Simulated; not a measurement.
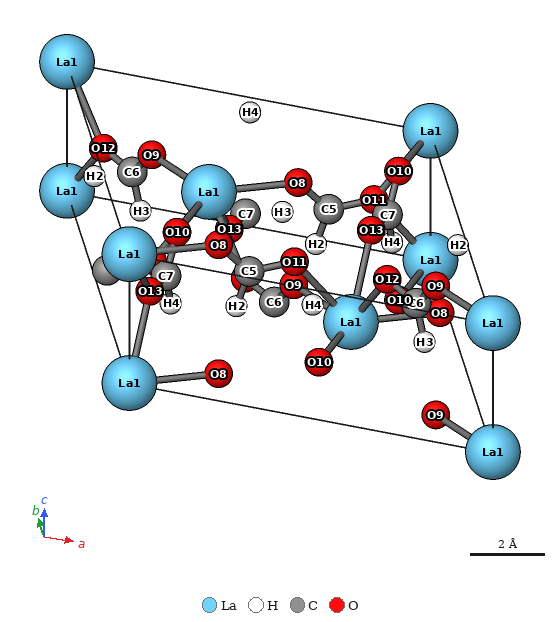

Fig. 1: The starting structure (ball-and-stick view of the cell 3 times as large as that of the calculation, set on its symmetry axes, seen at an oblique angle; atoms are numbered from 1 in the order of the input).

LaH3C3O6: geometry relaxation (part 1 of 2)

- system: LaH3C3O6 (R3m, 13 atoms in the cell)
- method: DFT LDA, scalar-relativistic, plane waves, PAW, no spin polarisation

The structure derives from a Materials Project entry. Figures and captions count atoms from 1; the log counts them from 0 in places.

## Input file
```yaml
crystal:
  lattice:
    - [5.2914134501, 3.0549989798, 1.3519696727]
    - [-5.2914134501, 3.0549989798, 1.3519696727]
    - [0.0, -6.1099979596, 1.3519696727]
  atoms:
    - { symbol: La, position: [0.0071108209, 0.0071108209, 0.0071108209] }
    - { symbol: H, position: [0.8571210944, 0.3744905968, 0.3744905968] }
    - { symbol: H, position: [0.3744905968, 0.8571210944, 0.3744905968] }
    - { symbol: H, position: [0.3744905968, 0.3744905968, 0.8571210944] }
    - { symbol: C, position: [0.1570549344, 0.6165227259, 0.6165227259] }
    - { symbol: C, position: [0.6165227259, 0.1570549344, 0.6165227259] }
    - { symbol: C, position: [0.6165227259, 0.6165227259, 0.1570549344] }
    - { symbol: O, position: [0.2915759843, 0.8891940272, 0.8891940272] }
    - { symbol: O, position: [0.8891940272, 0.2915759843, 0.8891940272] }
    - { symbol: O, position: [0.8891940272, 0.8891940272, 0.2915759843] }
    - { symbol: O, position: [0.3401626203, 0.5952804229, 0.5952804229] }
    - { symbol: O, position: [0.5952804229, 0.3401626203, 0.5952804229] }
    - { symbol: O, position: [0.5952804229, 0.5952804229, 0.3401626203] }
basis:
  ecutwfc: 420
kpoints:
  mp_grid: { grid: [6, 6, 6] }
hamiltonian:
  xc: lda
scf:
  occupations: { method: gaussian, width: 0.02 }
output:
  forces: true
  stress: true
  eigenvalues: true
  write_density: true
  write_potential: true
  elf: true
  volumetric_format: npy
relax:
  adjacent_minimum: "off"
  f_tol: 0.005
  max_steps: 80
  cell: { stress_tol: 0.05 }
```

Run as:
```bash
dft run input.yaml --threads 4 --pin off --max-ram 10240MiB --backend cpu --events-out ev --progress --plain --runs-dir out
```

## Output
```
Engine: dft, x86_64-unknown-linux-gnu
Pseudopotentials: kind: paw
Pseudopotential: La, paw, valence charge 11, recommended cutoff 420 eV (normal), La.paw
Pseudopotential: H, paw, valence charge 1, recommended cutoff 420 eV (normal), H.paw
Pseudopotential: C, paw, valence charge 4, recommended cutoff 420 eV (normal), C.paw
Pseudopotential: O, paw, valence charge 6, recommended cutoff 420 eV (normal), O.paw
Functional definition: SPW92
  exchange = slater_x
  correlation = pw_c
Crystal: 13 atoms, lattice volume = 131.130 Å³
Basis set: ecut = 420 eV, 2561 PW (Γ)
Bands: 44, of which v1, the nominal top of the filled ones, is band 31 counted from 1 (30 counted from 0)
Symmetry: 6 space group operations
Space group: R3m (ITA 160), of the structure as read, at distance tolerance 5.1e-5 Å
k-points: 32 of 216 (time reversal used)
Non-local potential: La, projectors of the file, l = 0: 3, l = 1: 2, l = 2: 2, l = 3: 3
Non-local potential: H, projectors of the file, l = 0: 2, l = 1: 1
Non-local potential: C, projectors of the file, l = 0: 2, l = 1: 2, l = 2: 1
Non-local potential: O, projectors of the file, l = 0: 2, l = 1: 2, l = 2: 1
PAW form: soft (Blöchl's): semilocal exchange-correlation on the pseudo side does not see the compensation charge
PAW frozen core: La, regenerated for the run's functional, and the local potential with it (the file was generated under x = pbe(κ = 0.804, μ = 0.2195149727645171), c = pbe(β = 0.06672455060314922))
PAW frozen core: C, regenerated for the run's functional, and the local potential with it (the file was generated under x = pbe(κ = 0.804, μ = 0.2195149727645171), c = pbe(β = 0.06672455060314922))
PAW frozen core: O, regenerated for the run's functional, and the local potential with it (the file was generated under x = pbe(κ = 0.804, μ = 0.2195149727645171), c = pbe(β = 0.06672455060314922))
PAW one-centre angular grid: La, 590 points (default); XC on 64 Gauss nodes
PAW one-centre angular grid: H, 110 points (default); XC on 64 Gauss nodes
PAW one-centre angular grid: C, 110 points (default); XC on 64 Gauss nodes
PAW one-centre angular grid: O, 110 points (default); XC on 64 Gauss nodes
Initial density: superposition of atomic densities (neutral atoms: chi_scale 0, normalization atom), corrected by the library's trained network
Initial wavefunctions: pseudopotential atomic-orbital guess
Functional: x = slater, c = lda
SCF iter   1: F=—  HF=-10187.478550 eV  |F-HF|=—  |Δ(HF+E_count)|=         —  Δρ=1.43e-2  dr2=2.15e-1  ethr=1.77e-3  ⟨swp⟩=7.0  Hψ=6275  notcnv=0  defer=1
preconditioner: auto → Resta (q_TF=auto, 2.408 Å⁻¹)  ε∞=4.5  [insulator: Δε(μ)=3.752 eV  Ē_g=13.364 eV  σ=0.020 eV  W_gap=1.00  n_scr=42 (ndim 8)  ℏωp=25.1 eV  f_vac=0.045  D(μ)=0.00/eV (n_scr^D=0)  ε∞_Penn≈4.5]
SCF iter   2: F=—  HF=-10187.423353 eV  |F-HF|=—  |Δ(HF+E_count)|=   5.52e-2  Δρ=4.82e-3  dr2=1.96e-2  ethr=3.47e-4  ⟨swp⟩=2.0  Hψ=2506  notcnv=0  defer=170
SCF iter   3: F=—  HF=-10187.418983 eV  |F-HF|=—  |Δ(HF+E_count)|=   4.37e-3  Δρ=2.43e-3  dr2=5.52e-3  ethr=3.16e-5  ⟨swp⟩=2.0  Hψ=2378  notcnv=0  defer=170
SCF iter   4: F=—  HF=-10187.417667 eV  |F-HF|=—  |Δ(HF+E_count)|=   1.32e-3  Δρ=3.40e-4  dr2=1.31e-4  ethr=8.90e-6  ⟨swp⟩=2.0  Hψ=2175  notcnv=0  defer=170
SCF iter   5: F=—  HF=-10187.417681 eV  |F-HF|=—  |Δ(HF+E_count)|=   1.45e-5  Δρ=1.16e-4  dr2=1.21e-5  ethr=2.12e-7  ⟨swp⟩=2.0  Hψ=1942  notcnv=0  defer=170
SCF iter   6: F=—  HF=-10187.417624 eV  |F-HF|=—  |Δ(HF+E_count)|=   5.71e-5  Δρ=1.99e-5  dr2=6.54e-7  ethr=1.95e-8  ⟨swp⟩=2.6  Hψ=2182  notcnv=0  defer=170
SCF iter   7: F=—  HF=-10187.417624 eV  |F-HF|=—  |Δ(HF+E_count)|=   2.48e-8  Δρ=1.52e-5  dr2=2.36e-7  ethr=1.61e-10  ⟨swp⟩=15.7  Hψ=10757  notcnv=0
SCF iter   8: F=-10187.417624 eV  HF=-10187.417624 eV  |F-HF|=5.72e-8  |Δ(HF+E_count)|=   3.12e-8  Δρ=7.60e-6  dr2=6.86e-8  ethr=1.61e-10  ⟨swp⟩=9.1  Hψ=8677  notcnv=0
SCF 1 converged in 8 iterations: F = -10187.417624 eV  dr2 = 6.86e-8
  greatest PAW one-centre occupation: 0.975 electrons in one spin orbital (limit 2), on the La atom at site 0 (counted from 0), in its partial waves of l = 0
relax step   1: F+E_penalty+E_count = -10187.41762403 eV  Δ(F+E_penalty+E_count) = +0.000e0 eV  max|allowed force component| = 3.596e-2 eV/Å  Δτ_max = 0.0000 Å  P = -0.003 GPa  Ω = 131.130 Å³  (8 SCF iters, dr2 threshold 1.00e-7 eV, accepted)
Crystal: 13 atoms, lattice volume = 131.031 Å³
Initial density: handed on by an earlier stage of this run
Initial wavefunctions: those handed on with the density
iter 1 solved again at ethr=1.85e-7 eV; its pass at ethr=3.10e-3 eV (dr2=1.14e-4 eV) is discarded
SCF iter   1: F=—  HF=-10187.418360 eV  |F-HF|=—  |Δ(HF+E_count)|=         —  Δρ=3.61e-4  dr2=9.17e-5  ethr=1.85e-7  ⟨swp⟩=3.0  Hψ=6958  notcnv=0
preconditioner: auto → Resta (q_TF=auto, 2.408 Å⁻¹)  ε∞=4.4  [insulator: Δε(μ)=3.886 eV  Ē_g=13.560 eV  σ=0.020 eV  W_gap=1.00  n_scr=42 (ndim 8)  ℏωp=25.1 eV  f_vac=0.034  D(μ)=0.00/eV (n_scr^D=0)  ε∞_Penn≈4.4]
SCF iter   2: F=—  HF=-10187.418341 eV  |F-HF|=—  |Δ(HF+E_count)|=   1.85e-5  Δρ=1.85e-4  dr2=2.10e-5  ethr=1.48e-7  ⟨swp⟩=2.2  Hψ=2142  notcnv=0
SCF iter   3: F=—  HF=-10187.418270 eV  |F-HF|=—  |Δ(HF+E_count)|=   7.15e-5  Δρ=8.26e-5  dr2=7.26e-6  ethr=3.39e-8  ⟨swp⟩=2.0  Hψ=2143  notcnv=0
SCF iter   4: F=—  HF=-10187.418268 eV  |F-HF|=—  |Δ(HF+E_count)|=   1.64e-6  Δρ=1.16e-5  dr2=1.70e-7  ethr=1.17e-8  ⟨swp⟩=2.2  Hψ=2066  notcnv=0
SCF iter   5: F=-10187.418268 eV  HF=-10187.418268 eV  |F-HF|=1.02e-8  |Δ(HF+E_count)|=   3.23e-8  Δρ=4.59e-6  dr2=2.23e-8  ethr=1.30e-10  ⟨swp⟩=10.1  Hψ=9908  notcnv=0
SCF 2 converged in 5 iterations: F = -10187.418268 eV  dr2 = 2.23e-8
relax step   2: F+E_penalty+E_count = -10187.41826804 eV  Δ(F+E_penalty+E_count) = -6.440e-4 eV  max|allowed force component| = 1.582e-2 eV/Å  Δτ_max = 0.0021 Å  P = +0.044 GPa  Ω = 131.031 Å³  energy of the carried Pulay correction = +5.847e-4 eV  (5 SCF iters, dr2 threshold 8.08e-8 eV, accepted)
Crystal: 13 atoms, lattice volume = 131.079 Å³
iter 1 solved again at ethr=1.78e-8 eV; its pass at ethr=3.10e-3 eV (dr2=1.10e-5 eV) is discarded
SCF iter   1: F=—  HF=-10187.418007 eV  |F-HF|=—  |Δ(HF+E_count)|=         —  Δρ=1.39e-4  dr2=9.82e-6  ethr=1.78e-8  ⟨swp⟩=2.0  Hψ=5879  notcnv=0
preconditioner: auto → Resta (q_TF=auto, 2.408 Å⁻¹)  ε∞=4.4  [insulator: Δε(μ)=3.887 eV  Ē_g=13.561 eV  σ=0.020 eV  W_gap=1.00  n_scr=42 (ndim 8)  ℏωp=25.1 eV  f_vac=0.034  D(μ)=0.00/eV (n_scr^D=0)  ε∞_Penn≈4.4]
SCF iter   2: F=—  HF=-10187.418005 eV  |F-HF|=—  |Δ(HF+E_count)|=   2.18e-6  Δρ=7.30e-5  dr2=3.16e-6  ethr=1.58e-8  ⟨swp⟩=1.0  Hψ=1408  notcnv=0
SCF iter   3: F=—  HF=-10187.418004 eV  |F-HF|=—  |Δ(HF+E_count)|=   7.88e-7  Δρ=8.33e-6  dr2=5.69e-8  ethr=5.09e-9  ⟨swp⟩=2.0  Hψ=2148  notcnv=0
SCF iter   4: F=—  HF=-10187.418004 eV  |F-HF|=—  |Δ(HF+E_count)|=   5.70e-9  Δρ=5.45e-6  dr2=2.95e-8  ethr=2.52e-11  ⟨swp⟩=10.5  Hψ=9715  notcnv=0
SCF iter   5: F=-10187.418004 eV  HF=-10187.418004 eV  |F-HF|=2.46e-9  |Δ(HF+E_count)|=   5.89e-9  Δρ=1.57e-6  dr2=3.70e-9  ethr=2.52e-11  ⟨swp⟩=9.0  Hψ=8276  notcnv=0
SCF 3 converged in 5 iterations: F = -10187.418004 eV  dr2 = 3.70e-9
relax step   3: F+E_penalty+E_count = -10187.41800398 eV  Δ(F+E_penalty+E_count) = +2.641e-4 eV  max|allowed force component| = 7.041e-3 eV/Å  Δτ_max = 0.0006 Å  P = -0.001 GPa  Ω = 131.079 Å³  energy of the carried Pulay correction = +3.010e-4 eV  (5 SCF iters, dr2 threshold 1.56e-8 eV, accepted)
Crystal: 13 atoms, lattice volume = 131.069 Å³
iter 1 solved again at ethr=3.16e-9 eV; its pass at ethr=3.10e-3 eV (dr2=1.96e-6 eV) is discarded
SCF iter   1: F=—  HF=-10187.418065 eV  |F-HF|=—  |Δ(HF+E_count)|=         —  Δρ=5.60e-5  dr2=1.74e-6  ethr=3.16e-9  ⟨swp⟩=3.4  Hψ=6642  notcnv=0
preconditioner: auto → Resta (q_TF=auto, 2.408 Å⁻¹)  ε∞=4.4  [insulator: Δε(μ)=3.888 eV  Ē_g=13.559 eV  σ=0.020 eV  W_gap=1.00  n_scr=42 (ndim 8)  ℏωp=25.1 eV  f_vac=0.034  D(μ)=0.00/eV (n_scr^D=0)  ε∞_Penn≈4.4]
SCF iter   2: F=—  HF=-10187.418065 eV  |F-HF|=—  |Δ(HF+E_count)|=   3.55e-7  Δρ=2.92e-5  dr2=4.91e-7  ethr=2.81e-9  ⟨swp⟩=1.9  Hψ=2086  notcnv=0
SCF iter   3: F=—  HF=-10187.418065 eV  |F-HF|=—  |Δ(HF+E_count)|=   9.02e-8  Δρ=1.33e-5  dr2=1.80e-7  ethr=7.92e-10  ⟨swp⟩=2.0  Hψ=2079  notcnv=0
SCF iter   4: F=—  HF=-10187.418065 eV  |F-HF|=—  |Δ(HF+E_count)|=   3.95e-8  Δρ=1.96e-6  dr2=4.63e-9  ethr=2.90e-10  ⟨swp⟩=2.8  Hψ=2296  notcnv=0
SCF iter   5: F=-10187.418065 eV  HF=-10187.418065 eV  |F-HF|=4.00e-11  |Δ(HF+E_count)|=  4.29e-10  Δρ=4.26e-7  dr2=3.14e-10  ethr=5.00e-12  ⟨swp⟩=8.1  Hψ=7434  notcnv=0
SCF 4 converged in 5 iterations: F = -10187.418065 eV  dr2 = 3.14e-10
relax step   4: F+E_penalty+E_count = -10187.41806465 eV  Δ(F+E_penalty+E_count) = -6.067e-5 eV  max|allowed force component| = 8.823e-4 eV/Å  Δτ_max = 0.0003 Å  P = -0.005 GPa  Ω = 131.069 Å³  energy of the carried Pulay correction = +3.567e-4 eV  (5 SCF iters, dr2 threshold 3.10e-9 eV, accepted)
Initial wavefunctions: pseudopotential atomic-orbital guess (no wavefunctions were taken with the density)
iter 1 solved again at ethr=1.14e-7 eV; its pass at ethr=3.10e-3 eV (dr2=7.07e-5 eV) is discarded
SCF iter   1: F=—  HF=-10187.417620 eV  |F-HF|=—  |Δ(HF+E_count)|=         —  Δρ=9.51e-6  dr2=1.61e-8  ethr=1.14e-7  ⟨swp⟩=4.1  Hψ=10984  notcnv=0
eigensolver tolerance schedule: the retry pair's looser diagonalisation over-reported the residual by 4399.01 of it (diagonalisation noise at 0.19 of the residual, at the tolerance the schedule requests for it); recorded, not acted on — ethr = c·dr2/N_el stays at c = 1.0e-1
SCF iter   2: F=—  HF=-10187.417556 eV  |F-HF|=—  |Δ(HF+E_count)|=   6.44e-5  Δρ=4.68e-6  dr2=4.20e-9  ethr=2.59e-11  ⟨swp⟩=3.3  Hψ=3411  notcnv=0
SCF iter   3: F=—  HF=-10187.417556 eV  |F-HF|=—  |Δ(HF+E_count)|=   2.39e-9  Δρ=1.37e-6  dr2=7.70e-10  ethr=6.78e-12  ⟨swp⟩=2.2  Hψ=2041  notcnv=0
SCF iter   4: F=-10187.417556 eV  HF=-10187.417556 eV  |F-HF|=2.91e-11  |Δ(HF+E_count)|=  7.28e-12  Δρ=2.28e-7  dr2=4.80e-11  ethr=1.00e-12  ⟨swp⟩=6.0  Hψ=7741  notcnv=0
SCF 5 converged in 4 iterations: F = -10187.417556 eV  dr2 = 4.80e-11
relax step   5: F+E_penalty+E_count = -10187.41755555 eV  Δ(F+E_penalty+E_count) = +5.091e-4 eV  max|allowed force component| = 8.636e-4 eV/Å  Δτ_max = 0.0000 Å  P = -0.009 GPa  Ω = 131.069 Å³  stress off target by 4.62e-2 GPa  SCF on the basis re-selected at this cell (its energy is not comparable with the rows above)  (4 SCF iters)
```

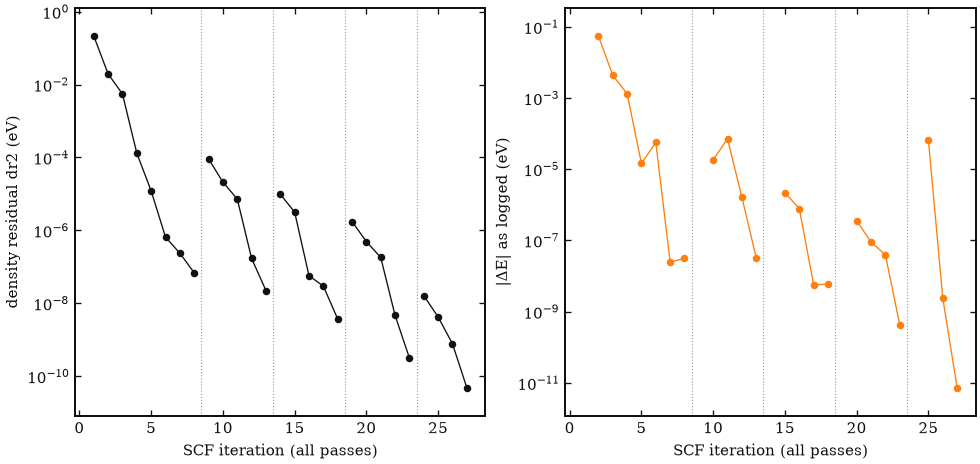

Fig. 2: Convergence of the self-consistent field: density residual dr2 and size of the energy change against the SCF iteration. The dotted lines part the SCF passes of the relaxation: geometry steps, rejected trials and re-solves on a re-selected basis. The 5 passes take 4 to 8 iterations each, 27 in all.

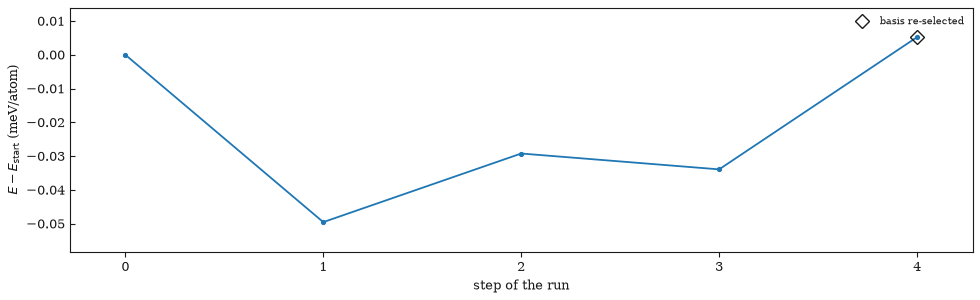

Fig. 3: Progress of the relaxation, step by step (the first geometry is step 0 here and step 1 in the log). After 3 geometry steps the energy has fallen by next to nothing (0.0 meV per atom). Largest force component: 0.036 eV/Å at the start, 0.00086 eV/Å at the end. Pressure: 0.00 GPa at the start and −0.01 GPa at the end. The atoms keep their places relative to the cell (all moves are under 0.005 Å). The space group stays R3m (No. 160). A last SCF at the same geometry on a re-selected plane-wave basis shifts the energy by +0.0 meV per atom. (Atoms are counted from 1 in the order of the input.)

```
basis re-selected at this cell: Δ(F+E_penalty+E_count) = +5.091e-4 eV, ΔP = -0.005 GPa vs the last step (what re-selecting the basis moved, of the pressure what is left beyond the Pulay correction that the steps carried, after the strain that the cell walked since its last selection, with what the two solves' SCF thresholds leave and, on support functions, any second-order correction that the steps lacked; it is no measure of the basis error at this ecutwfc). This SCF's stress stands 4.62e-2 GPa from its target on what of the cell is left free (relax.cell.stress_tol is 5.00e-2 GPa) and its largest allowed force component is 8.64e-4 eV/Å (relax.f_tol is 5.00e-3 eV/Å): within both
SCF converged after 4 iterations
Free energy (F): -10187.417556 eV
Harris-Foulkes:  -10187.417556 eV  (|F-HF|=2.91e-11)
Internal energy: -10187.417556 eV  (E = F + TS)
E sigma→0 (E₀):  -10187.417556 eV
Fermi energy:    6.121223 eV
```

Timing: the LDA cell relaxation behind this (13 atoms in its input) took 45 s of wall time on 4 threads of Intel Xeon at 2.5 GHz (Skylake/Cascade Lake), with a peak memory of 0.59 GiB. The host was shared, and the program was a development build.
